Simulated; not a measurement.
# Trilayer T-MgBr2 in a field along the normal: induced dipole (PBEsol)

A gate puts a field across trilayer T-MgBr2. How large is the induced dipole, and what happens to the gap?

All values are computed: unnamed code, PBEsol, plane waves, no spin–orbit coupling; sawtooth field with a dipole correction, atoms held at their zero-field places, cell area 12.57 Å². The field is the one in the vacuum. Energy changes count from the zero-field run.

| field (V/Å) | dipole (e·Å) | energy change (meV) | gap on the path (eV) |
| --- | --- | --- | --- |
| 0.05 | 0.045 | -1.1 | 4.43 |
| 0.1 | 0.090 | -4.5 | 4.37 |
| 0.2 | ? | ? | ? |
| 0.3 | 0.270 | -40.5 | 3.72 |
| 0.4 | 0.360 | -72.0 | 3.35 |

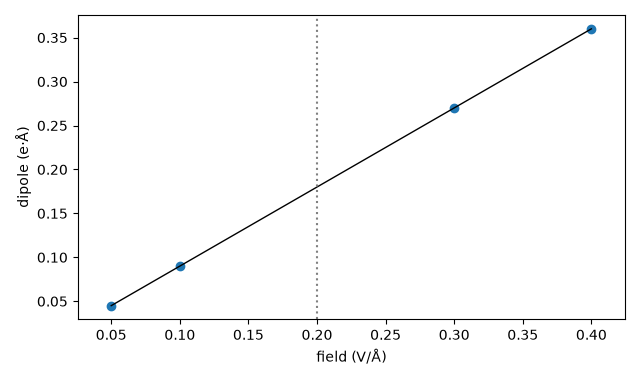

The shown rows (points), the fit (line) and the place of the withheld row (dotted).

**Fit.** A least-squares line through the shown values, as rounded, is dipole = 0.000 + 0.9 × field (V/Å); it misses them by 0.000 e·Å at most. The fit misses the rows by 0.000 e·Å on average, and their plain mean by 0.124 e·Å, so the fit does better. The slope is the electronic polarisability of the cell, α = 0.9 e·Å²/V. It also sets the energy, −αF²/2 for a sheet without a dipole of its own: -72.0 meV at 0.4 V/Å. From the weakest to the strongest field the gap on the path changes by -1.08 eV, since the field shifts the levels of one sheet against the other.

**The withheld row.** The prediction is 0.000 + 0.9 × (0.2) = 0.180 e·Å. The run gave dipole 0.180 e·Å, energy change -18.0 meV, gap on the path 4.07 eV. The miss in dipole is +0.000 e·Å, within the scatter of the fitted rows. The mean of the shown rows would have missed by -0.011 e·Å.

Ions don't move, so the lattice part of the screening is missing; semilocal functionals overestimate polarisabilities somewhat.

Measured cost of this study's runs, whether or not they are used above (MgBr2, 9 atoms, cutoff 420 eV), all on 4 threads of Arm Neoverse V2, shared host:

| run | level | k-mesh | runs | wall time |
| --- | --- | --- | --- | --- |
| relaxation of atoms | PBEsol+D3(BJ) | 6×6×1 | 1 | 6.3 s |
| SCF, states at listed k-points and DOS | PBEsol | 12×12×1 | 1 | 16 s |
| SCF and bands | PBEsol | 12×12×1 | 5 | 32 s each |
